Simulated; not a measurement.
# CrPdO2 (R-3m): converging λ and the resistivity

Wanted: the sensitivity of the electron–phonon results for CrPdO2 (R-3m) to each numerical setting, wrong inputs included. The first relaxation steps of the session are not shown, so no cell shown is the starting entry, unless a step says so.

Method: DFT PBEsol, scalar-relativistic, plane waves, PAW.

**What experiment says.**

“Quantum Oscillations and Magnetic Reconstruction in the Delafossite PdCrO2” (2015, arxiv:1504.08104) reports for PdCrO2, by transport on bar-shaped crystals (average of three measurements on two single crystals): in-plane resistivity at 295 K (in-plane resistivity at room temperature) 8.2 ± 1 μΩ cm.

“Critical behavior of the metallic triangular-lattice Heisenberg antiferromagnet PdCrO2” (2009, arxiv:0903.5206) reports for PdCrO2, by low-temperature specific heat (sintered pressed pellet): Sommerfeld coefficient γ (electronic specific-heat coefficient in the antiferromagnetic state …) 1.4 ± 0.2 mJ/(mol K²).

**1. The cell after earlier relaxation steps**

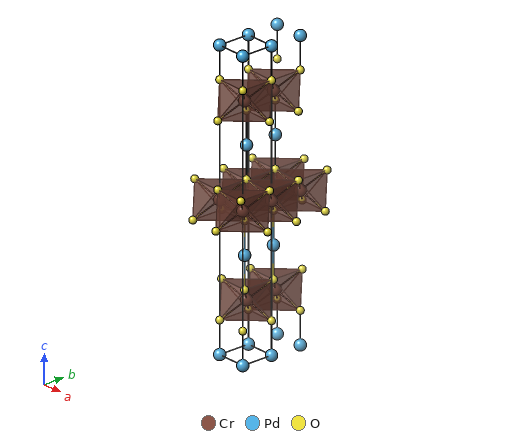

The starting structure, seen from a free direction (chromium brown, palladium blue, oxygen yellow). 1×2×1 cells are drawn. This picture shows the conventional cell, with its axes. Some periodic images of atoms are drawn too.

**2. Tight relaxation**

Residual forces and stress shift phonon frequencies, so the cell is relaxed again, with tight thresholds and the mesh and smearing of this input. Earlier relaxation steps are not shown.

Input file input.yaml:

```yaml
crystal:
  lattice:
    - [1.460018913, 0.8429423124, 5.973008075]
    - [-1.460018913, 0.8429423124, 5.973008075]
    - [0.0, -1.6858846249, 5.973008075]
  atoms:
    - { symbol: Cr, position: [0.5, 0.5, 0.5], spin: 2.49 }
    - { symbol: Pd, position: [0.0, 0.0, 0.0] }
    - { symbol: O, position: [0.8884372524, 0.8884372524, 0.8884372524] }
    - { symbol: O, position: [0.1115627476, 0.1115627476, 0.1115627476] }
kpoints:
  mp_grid: { grid: [12, 12, 12] }
hamiltonian:
  xc: pbesol
scf:
  occupations: { method: gaussian, width: 0.15 }
output:
  forces: true
  stress: true
  eigenvalues: true
  populations: true
magnetization:
  spin_polarized: true
relax:
  adjacent_minimum: "off"
  f_tol: 0.001
  max_steps: 60
  cell: { stress_tol: 0.01 }
```

Run with:

```bash
$ dft run input.yaml --threads 8 --pin off --max-ram 16384MiB --backend cpu --events-out ev --progress --plain --runs-dir out
```

Numbers of over 12 decimals in the logs are rounded to 6 here.

Log:

```text
[the first part of the log is left out]
  atom   1  Cr     0.00000000     0.00000000    -0.00000000
  atom   2  Pd    -0.00000000     0.00000000     0.00000000
  atom   3  O      0.00000000     0.00000000    -0.00046328
  atom   4  O      0.00000000    -0.00000000     0.00046328
  max |Σ_I F_I| component: 1.68e-29 eV/Å
--- Stress (GPa, compression-positive) ---
        0.001602       0.000000       0.000000
        0.000000       0.001602       0.000000
        0.000000       0.000000      -0.000907
  P = ⅓ Tr σ = 0.0008 GPa (0.008 kbar)
--- Band table (eV; the first three rows and the last of 378) ---
  k-point 0 ↑: bands = ["-70.1021", "-58.7254", "-36.2478", "-35.5745", "-35.5745", "-30.1942", "-30.1172", "-30.1172", "-6.5467", "-4.7876", "5.4765", "7.8181", "7.8181", "9.2951", "9.9619", "11.1116", "11.1116", "11.7528", "11.7528", "12.4909", "12.4909", "12.9750", "12.9750", "13.4232", "16.9428", "17.1931", "17.1931", "19.9552"]
  k-point 1 ↑: bands = ["-70.1011", "-58.7236", "-36.2465", "-35.5855", "-35.5772", "-30.1912", "-30.1335", "-30.1207", "-6.4676", "-4.8008", "5.5718", "7.6298", "7.8730", "9.3914", "10.1508", "10.7533", "10.8877", "11.7014", "11.8762", "12.4123", "12.4976", "13.0524", "13.1535", "13.4491", "16.9550", "17.0983", "17.1432", "20.3374"]
  k-point 2 ↑: bands = ["-70.0982", "-58.7185", "-36.2428", "-35.6154", "-35.5847", "-30.1838", "-30.1772", "-30.1303", "-6.2461", "-4.8382", "5.8369", "7.2791", "8.0218", "9.3066", "10.2117", "10.4473", "10.5526", "11.6055", "12.1914", "12.1937", "12.5042", "13.1671", "13.5026", "13.5520", "16.5979", "17.0236", "17.3434", "21.2176"]
  k-point 188 ↓: bands = ["-70.1158", "-55.9198", "-36.2487", "-35.5938", "-35.5938", "-27.4280", "-27.3711", "-27.3711", "-6.2538", "-4.9834", "7.0973", "8.2031", "8.4997", "8.4997", "9.3396", "10.5375", "10.5375", "11.7431", "11.7431", "13.3730", "13.3730", "15.6310", "15.6310", "16.6215", "18.1486", "18.2853", "18.2853", "19.2378"]
--- Relaxed structure (5 steps of the walk, 5 accepted, 2 SCFs on fresh bases) ---
  F+E_penalty+E_count = -11377.89915392 eV   max|allowed force component| = 4.633e-4 eV/Å   (the final SCF, on the basis selected at the relaxed cell)
  cell:  # Å, volume = 44.0895 Å³
    - [1.459400, 0.842585, 5.975800]
    - [-1.459400, 0.842585, 5.975800]
    - [0, -1.685169, 5.975800]
  atoms:
    - { symbol: Cr, position: [0.500000, 0.500000, 0.5] }
    - { symbol: Pd, position: [0, 0, 0] }
    - { symbol: O, position: [0.888432, 0.888432, 0.888432] }
    - { symbol: O, position: [0.111568, 0.111568, 0.111568] }
--- Löwdin populations: 4 sites ---
  site symbol       q [e]    m [muB]
     0     Cr     12.9287     2.6982
     1     Pd     17.0993    -0.0165
     2      O      6.7632     0.0209
     3      O      6.7632     0.0209
  spilling = 0.010130 (of n_electrons = 44.000000)
```

Wall time 25 s (8 threads of Arm Neoverse V2, shared host); peak memory 0.69 GiB; 3 min of CPU time.

Little changed from the start: no atom moved by 0.005 Å and no cell edge by 0.1 %.

This step gave:

```
magnetization          : 2.789 μB
absolute magnetization : 2.901 μB
site moments           : 2.256, -0.01443, 0.007636, 0.007636 μB
pressure               : 7.66e-4 GPa
volume per atom        : 11.02 Å³
metallic on mesh       : yes
gap on the k-mesh      : 0 eV
```

The largest force is now 4.6e-4 eV/Å and the largest stress component 0.0016 GPa, small enough for phonons.

**3. Electron–phonon run: k mesh 10×10×10**

The k mesh carries the ground state and the response; it alone departs from the middle rung (q 2×2×2, k 6×6×6, scattering 12×12×12, Methfessel–Paxton 0.2 eV or Gaussian 0.15 eV for a magnet, default cutoff).

Input file input.yaml:

```yaml
crystal:
  lattice:
    - [1.4593995454, 0.8425847204, 5.9758004822]
    - [-1.4593995454, 0.8425847204, 5.9758004822]
    - [0.0, -1.6851694409, 5.9758004821]
  atoms:
    - { symbol: Cr, position: [0.5, 0.5, 0.5], spin: 2.48 }
    - { symbol: Pd, position: [0.0, 0.0, 0.0] }
    - { symbol: O, position: [0.8884321935, 0.8884321935, 0.8884321935] }
    - { symbol: O, position: [0.1115678065, 0.1115678065, 0.1115678065] }
kpoints:
  mp_grid: { grid: [10, 10, 10] }
hamiltonian:
  xc: pbesol
scf:
  occupations: { method: gaussian, width: 0.15 }
output:
  eigenvalues: true
  populations: true
magnetization:
  spin_polarized: true
phonons:
  method: dfpt
  qmesh: [2, 2, 2]
  temperatures: { t_max: 1000, t_step: 50 }
  qpath:
    path:
      - [[0.0, 0.0, 0.0], [0.5, 0.5, 0.5], [0.82007943, 0.17992057, 0.5]]
      - [[0.5, -0.17992057, 0.17992057], [0.5, 0.0, 0.0], [0.0, 0.0, 0.0], [0.33996028, -0.33996028, 0.0]]
      - [[0.66003972, 0.0, 0.33996028], [0.5, 0.0, 0.5], [0.0, 0.0, 0.0]]
    npoints: 10
  electrical_resistivity:
    mesh: [12, 12, 12]
    temperatures: [20.0, 50.0, 80.0, 100.0, 150.0, 200.0, 273.0, 300.0, 400.0, 500.0, 600.0, 800.0]
  electron_occupations: "off"
```

Log:

```text
Warning: phonons: the dynamical matrix that this run interpolates holds no multipole term above the dipole-dipole one, and a site of this crystal is no centre of inversion, so its interpolated transverse optical and acoustic branches and sound speeds can stay off near Gamma, and the density of states and the thermodynamics with them. What a run solves at a wave vector of phonons.qpoints, Gamma apart, where the deck admits one, is free of this, and under fd what a larger phonons.supercell samples
[...]
Crystal: 4 atoms, lattice volume = 44.089 Å³
Basis set: ecut = 420 eV, 865 PW (Γ), exchange–correlation on 90×90×90 points (8 copies of the dense FFT grid, shifted against one another)
Bands: 28, of which v1, the nominal top of the filled ones, is band 22 counted from 1 (21 counted from 0)
Symmetry: 12 space group operations
[...]
k-points: 116 of 1000
[...]
Starting moments: Σ|m| = 2.48 μB on 1 of 4 sites
[...]
SCF 1 converged in 12 iterations: F = -11377.891338 eV  dr2 = 1.14e-8
[...]
a single point of the input's cell can leave the moments in the input for a lower state (scf.lower_state_search): this run first made a single point of its cell. This run's own SCFs start from the density of the state that the single point found, with the moments in the input. The single point stayed on the moments in the input.
[...]
Stability of the state it starts from, as read at its close in the collinear treatment: not read negative (Ritz values of 1 − χ₀K, real part plus size of imaginary part, from 1.1 to 1.1, by its mixing steps under the symmetry group of the SCF that read it); its run was given moments
Starting moments: Σ|m| = 2.48 μB on 1 of 4 sites; this step starts from the density that it was given
iter 1 solved again at ethr=5.54e-8 eV; its pass at ethr=3.10e-3 eV (dr2=2.44e-5 eV) is discarded
SCF iter   1: F=—  HF=-11377.891328 eV  |F-HF|=—  |Δ(HF+E_count)|=         —  Δρ=1.91e-6 (↑1.58e-6 ↓1.91e-6)  dr2=2.96e-9  dr2_m=5.67e-10  M=2.781 μB ∫|m|=2.903 μB  β_m=0.65  ethr=5.54e-8  ⟨swp⟩=3.2  Hψ=40953  notcnv=0
eigensolver tolerance schedule: the retry pair's looser diagonalisation over-reported the residual by 8224.70 of it (diagonalisation noise at 0.17 of the residual, at the tolerance the schedule requests for it); recorded, not acted on — ethr = c·dr2/N_el stays at c = 1.0e-1
[...]
SCF iter   2: F=—  HF=-11377.891338 eV  |F-HF|=—  |Δ(HF+E_count)|=   1.01e-5  Δρ=4.88e-6 (↑4.88e-6 ↓2.64e-6)  dr2=3.02e-8  dr2_m=1.59e-9  M=2.781 μB ∫|m|=2.903 μB  β_m=0.30  ethr=6.73e-12  ⟨swp⟩=3.0  Hψ=14084  notcnv=0
[...]
SCF iter   9: F=-11377.891338 eV  HF=-11377.891338 eV  |F-HF|=0.00e0  |Δ(HF+E_count)|=    0.00e0  Δρ=1.36e-8 (↑1.06e-8 ↓1.36e-8)  dr2=2.52e-13  dr2_m=1.67e-14  M=2.781 μB ∫|m|=2.903 μB  ethr=1.00e-12  ⟨swp⟩=3.1  Hψ=21680  notcnv=0
SCF 2 converged in 9 iterations: F = -11377.891338 eV  dr2 = 2.52e-13
[...]
SCF iter   1: F=—  HF=-11377.891329 eV  |F-HF|=—  |Δ(HF+E_count)|=         —  Δρ=1.06e-6 (↑1.00e-6 ↓1.06e-6)  dr2=1.42e-9  dr2_m=8.95e-11  M=2.781 μB ∫|m|=2.903 μB  β_m=0.30  ethr=6.29e-8  ⟨swp⟩=3.2  Hψ=40887  notcnv=0
[...]
spin=Collinear: Kerker preconditioning applied to the charge; magnetization (m = ρ↑ − ρ↓) channel mixes plain (no charge-response kernel on spin).
SCF iter   2: F=—  HF=-11377.891338 eV  |F-HF|=—  |Δ(HF+E_count)|=   9.29e-6  Δρ=5.07e-7 (↑5.07e-7 ↓4.73e-7)  dr2=3.34e-10  dr2_m=4.15e-12  M=2.781 μB ∫|m|=2.903 μB  β_m=0.25  ethr=3.22e-12  ⟨swp⟩=3.0  Hψ=14330  notcnv=0
[...]
SCF iter   6: F=-11377.891338 eV  HF=-11377.891338 eV  |F-HF|=3.64e-12  |Δ(HF+E_count)|=    0.00e0  Δρ=8.18e-8 (↑7.70e-8 ↓8.18e-8)  dr2=8.21e-12  dr2_m=5.55e-13  M=2.781 μB ∫|m|=2.903 μB  ethr=1.00e-12  ⟨swp⟩=2.0  Hψ=12309  notcnv=0
SCF 3 converged in 6 iterations: F = -11377.891338 eV  dr2 = 8.21e-12
phonons: the bands overlap, so this run is a metal and interpolates without the dipole-dipole term. If the crystal is really an insulator or semiconductor, its LO-TO splitting is missing
NSCF: frozen V_eff on 116 k-points
[...]
DFPT response loops at q = (0, 0, 0) (fractional): preconditioner auto → Kerker (q_TF=auto, 2.727 Å⁻¹) (partly filled bands, converged f_vac=0.003); β = 1.00, the filter's whole step (`scf.mixing.beta` (0.30) is not read by the response loops under this deck's `scf.mixing.preconditioner`; to damp them name `kerker` or `kerker_dos`, under which they read `scf.mixing.beta`, and type it under 1.00, their step now; both keys bind the ground state too); Broyden in place of MSR1
[...]
SCF iter   9: F=-11377.891338 eV  HF=-11377.891338 eV  |F-HF|=0.00e0  |Δ(HF+E_count)|=    0.00e0  Δρ=1.38e-8 (↑1.11e-8 ↓1.38e-8)  dr2=2.72e-13  dr2_m=1.58e-14  M=2.781 μB ∫|m|=2.903 μB  ethr=1.00e-12  ⟨swp⟩=1.0  Hψ=13920  notcnv=0
SCF 4 converged in 9 iterations: F = -11377.891338 eV  dr2 = 2.72e-13
[...]
SCF converged after 9 iterations
Magnetization: 2.7809 μB (23.3905 up, 20.6095 down)
Absolute magnetization: 2.9050 μB (∫|ρ↑−ρ↓|, with the PAW one-centre terms)
[...]
Per-site moments (μB) at R_I (Å): [(2.255183, 0.805749), (-0.015469, 0.825050), (0.00768043, 0.805749), (0.00768043, 0.805749)]
Free energy (F): -11377.891338 eV
[...]
Internal energy: -11377.873351 eV  (E = F + TS)
E sigma→0 (E₀):  -11377.882344 eV
Entropy (-TS):   -0.017988 eV (-4.497 meV/atom)
Fermi energy:    14.117001 eV
[...]
--- Band table (eV; the first three rows and the last of 232) ---
  k-point 0 ↑: bands = [... 18 lower, 11.7694, 12.4949, 12.4949, 12.9679, 12.9679, 13.4142, 16.9458, 17.1842, ... 2 higher]
  k-point 1 ↑: bands = [... 18 lower, 11.9429, 12.3813, 12.5047, 13.0680, 13.2109, 13.4532, 16.8825, 17.1137, ... 2 higher]
  k-point 2 ↑: bands = [... 18 lower, 12.1304, 12.3749, 12.5242, 13.1873, 13.6070, 13.6187, 16.4708, 16.9627, ... 2 higher]
  k-point 115 ↓: bands = [... 18 lower, 11.7554, 13.3810, 13.3810, 15.6187, 15.6187, 16.6036, 18.1543, 18.2744, ... 2 higher]
--- Phonons (Γ-DFPT): 6 representative perturbations + reference (Σ response iterations 27) ---
  ASR residual: 3.739e-5 → 0.000e0 eV/Å²; symmetrization residual: 2.160e-7 eV/Å²
  ASR residual per site (eV/Å²): 1.00e-5 3.74e-5 5.05e-6 5.05e-6
  Γ frequencies (cm⁻¹): 0.00 0.00 0.00 145.96 145.96 300.92 465.36 465.36 523.07 523.07 627.75 648.29
--- Phonons (arbitrary-q DFPT): 4 irreducible q on the 2×2×2 mesh ---
  q = [0.0000, 0.0000, 0.0000] (star 1, of the zone-centre solve; hermiticity 1.99e-8, symmetrization 2.19e-10): -0.00 0.00 0.00 145.96 145.96 300.92 465.36 465.36 523.07 523.07 627.75 648.29
  q = [0.0000, 0.0000, -0.5000] (star 3, 9 solved perturbations on 282 of 1000 k-point pairs; hermiticity 1.16e-8, symmetrization 2.01e-13): 111.99 150.08 190.52 201.06 232.12 410.83 469.76 475.24 486.95 517.16 616.81 617.13
  q = [0.0000, -0.5000, -0.5000] (star 3, 6 solved perturbations in 2358 linear systems a pass and spin channel, the states on 504 of 1000 k-point pairs; hermiticity 1.81e-8, symmetrization 1.56e-9): 108.45 128.78 171.22 231.04 244.11 429.92 447.40 489.95 499.90 519.93 596.14 639.85
[...]
sum rule: each row above includes the acoustic sum rule's correction from the zone centre's row sums; it moved no ω² by more than (0.31 cm⁻¹)²
  mesh force constants: q→R imaginary residual 3.51e-17; ASR residual 3.739e-5 → 0.000e0 eV/Å²; symmetrization residual 1.776e-14 eV/Å²
  interpolated dispersion: 73 rows × 12 modes
  density of states and harmonic sums: on the 24×24×24 q-mesh, interpolated from the force constants of a 2×2×2 supercell (no non-analytic term)
  largest difference from the sums on the solved wave vectors: F 4.93e-2 eV, S 8.16e-5 and C_V 3.23e-5 eV/K
  zero-point energy: 0.273024 eV/cell   skipped modes (ω ≤ 0): 3   left out of the sums: 1.81e-5 of the cell's modes: C_V's classical limit lies that fraction below 3 k_B per atom; for a crystal, a wire or a layer, F and S can be off by more, and a phonons.interpolated_qmesh denser along its periods is the remedy for the sampling
--- Electrical resistivity: potentials and phonons of a 2×2×2 supercell ---
  scattering by harmonic phonons alone, with no dipole-dipole term; scattering by other electrons, impurities, surfaces and spin disorder is left out, and so is spin–orbit coupling
  the resistivity is that of a variational response, whose dependence on the energy is improved iteratively
  at the Fermi level of each mesh (of a tensor a third of its trace):
           mesh   spin    states/(eV spin)  plasma energy (eV)         λ      λ_tr    ħω_log (meV)
       12×12×12     up              0.4317              2.1323    0.1005    0.1047          29.902
       12×12×12   down              0.4095              2.4128    0.1067    0.1191          26.528
          6×6×6     up              1.1173              1.4522    0.3734    0.3749          43.499
          6×6×6   down              0.3734              1.9241    0.0988    0.1264          30.057
          3×3×3     up              2.7185              2.3384    0.9065    0.8250          35.728
          3×3×3   down              0.3270              2.4120    0.1930    0.2015          16.678
  resistivity on the deck's mesh, µΩ·cm:
     T (K)       trace/3  mesh converged            xx            yy            zz    lowest order   relaxation time
     20.00     1.4749e-2              no     2.0612e-3     2.0612e-3     4.0125e-2       3.2290e-2         1.9166e-2
     50.00      1.0891e0              no     2.6601e-1     2.6601e-1      2.7353e0        1.5436e0          1.0768e0
     80.00      3.8452e0              no     9.9925e-1     9.9925e-1      9.5370e0        4.5918e0          3.7084e0
    100.00      6.0273e0              no      1.5789e0      1.5789e0      1.4924e1        6.9379e0          5.7895e0
    150.00      1.2196e1              no      3.1441e0      3.1442e0      3.0299e1        1.3717e1          1.1687e1
    200.00      1.9375e1              no      4.8251e0      4.8252e0      4.8476e1        2.1745e1          1.8553e1
    273.00      3.1031e1              no      7.3552e0      7.3552e0      7.8381e1        3.5026e1          2.9681e1
    300.00      3.5517e1              no      8.2902e0      8.2902e0      8.9970e1        4.0270e1          3.3960e1
    400.00      5.2414e1              no      1.1717e1      1.1717e1      1.3381e2        6.1012e1          5.0067e1
    500.00      6.9510e1              no      1.5110e1      1.5110e1      1.7831e2        8.3785e1          6.6363e1
    600.00      8.6751e1              no      1.8502e1      1.8502e1      2.2325e2        1.0850e2          8.2796e1
    800.00      1.2162e2              no      2.5371e1      2.5371e1      3.1412e2        1.6131e2          1.1606e2
  mean free path at 20 K (of a tensor a third of its trace): 97883 nm by what each carries, 67500 by the Fermi surface alone
  Hall coefficient in a weak field at 20 K (a third of the trace): -2.386e-10 m³/C (as a tensor it moves by 44.0 % between the two finest meshes); by each state's relaxation time: (none: it, or that of a finer mesh, parts from a neighbouring mesh's by over half of the finer one's); by a constant relaxation time: -3.673e-11 m³/C
[...]
the resistivity times a path that all electrons share, by the Fermi surface of the deck's mesh alone (a third of the trace): 5.465e-15 Ω·m²
  not converged in the mesh (λ; λ_tr; the resistivity at 20 K by 166.84 %; the resistivity at 50 K by 117.56 %; the resistivity at 80 K by 118.17 %; the resistivity at 100 K by 120.51 %; the resistivity at 150 K by 127.41 %; the resistivity at 200 K by 134.59 %; the resistivity at 273 K by 142.59 %; the resistivity at 300 K by 144.71 %; the resistivity at 400 K by 149.79 %; the resistivity at 500 K by 152.87 %; the r [...]
  vibrations of 8 cells: unjudged by the run; compare a larger repeat
  the changes of the potential over all sites missed a rigid shift's by 0.00 % (the site terms' by 0.01 %)
  between the force constants' wavevectors the phonons are obtained by Fourier interpolation alone: phonons.electron_occupations is off
--- Löwdin populations: 4 sites ---
  site symbol       q [e]    m [muB]
     0     Cr     12.9273     2.6963
     1     Pd     17.1006    -0.0189
     2      O      6.7632     0.0209
     3      O      6.7632     0.0209
  spilling = 0.010126 (of n_electrons = 44.000000)
```

Wall time 13 min (8 threads); peak memory 3.5 GiB.

Numbers from this step:

| Quantity | Value |
| --- | --- |
| magnetization | 2.781 μB |
| absolute magnetization | 2.905 μB |
| site moments | 2.255, -0.01547, 0.007680, 0.007680 μB |
| zero point energy | 0.2730 eV/cell |
| share of imaginary modes in the plain interpolation between solved wavevectors | 0 |
| highest frequency, solved or plainly interpolated | 665.8 cm⁻¹ |
| Debye temperature (second moment) | 764 K |
| resistivity at 300 K | 35.52 μΩ cm, mean of the axes |
| resistivity times mean free path | 17.56, 17.56, 128.8 × 10⁻¹⁶ Ω m² (xx, yy, zz) |
| coupling constant λ, spin up | 0.1005 |
| coupling constant λ, spin down | 0.1067 |
| log mean phonon energy ħω_log, spin up | 29.9 meV |
| log mean phonon energy ħω_log, spin down | 26.53 meV |
| density of states at the Fermi level, spin up | 0.4317 states/eV a spin and cell |
| density of states at the Fermi level, spin down | 0.4095 states/eV a spin and cell |
| transport coupling constant λ_tr, spin up | 0.09836, 0.09836, 0.1173 (xx, yy, zz) |

Solved on the 2×2×2 mesh alone; all other wavevectors are interpolated. Phonon branches along the path, in cm⁻¹:

```tsv
point	branch 1	branch 2	branch 3	branch 4	branch 9	branch 10	branch 11	branch 12
Γ	0	0	0	146	523	523	628	648
T	65	65	100	100	495	495	620	666
H2	127	133	183	207	493	508	606	629
jump to H0	127	133	183	207	493	508	606	629
L	112	150	190	201	487	517	617	617
Γ	0	0	0	146	523	523	628	648
S0	126	134	183	206	495	507	606	628
jump to S2	126	134	183	206	495	507	606	628
F	108	129	171	231	500	520	596	640
Γ	0	0	0	146	523	523	628	648
```

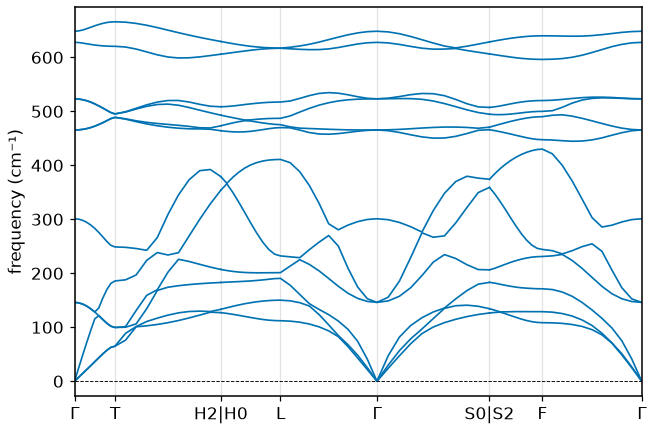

Phonon branches along the path.

One curve a spin channel. Table of Eliashberg function α²F by phonon energy:

```tsv
phonon energy (meV)	α²F up	α²F tr up	α²F down	α²F tr down
10	0.00120	0.00110	0.00501	0.00361
20	0.0114	0.00949	0.00601	0.00567
30	0.0204	0.0193	0.00683	0.00593
40	0.00525	0.00465	0.00390	0.00340
50	0.0346	0.0284	0.00557	0.00753
60	0.0273	0.0273	0.0455	0.0354
70	0	0	0	0
80	0.0256	0.0192	0.0274	0.0187
```

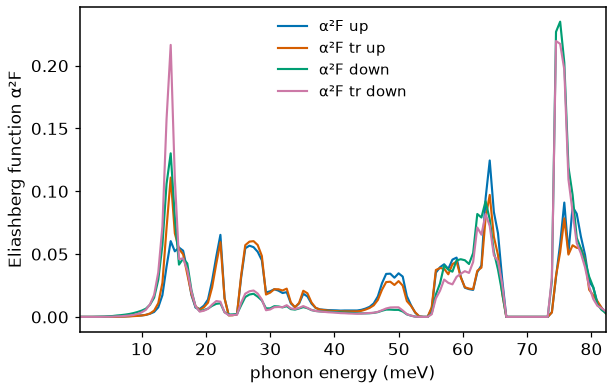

Eliashberg function α²F, plotted against phonon energy.

(Continued in part 2 of 5.)

[Logs are printed without paths, hosts, clocks, repeated set-up lines and the standing remarks that a program may print on its own settings, such as how far it seeks lower states.]

[Hosts, paths, dates, database ids (printed as entryN), source tags and the programs' standing remarks are cut or masked in the printed files.]
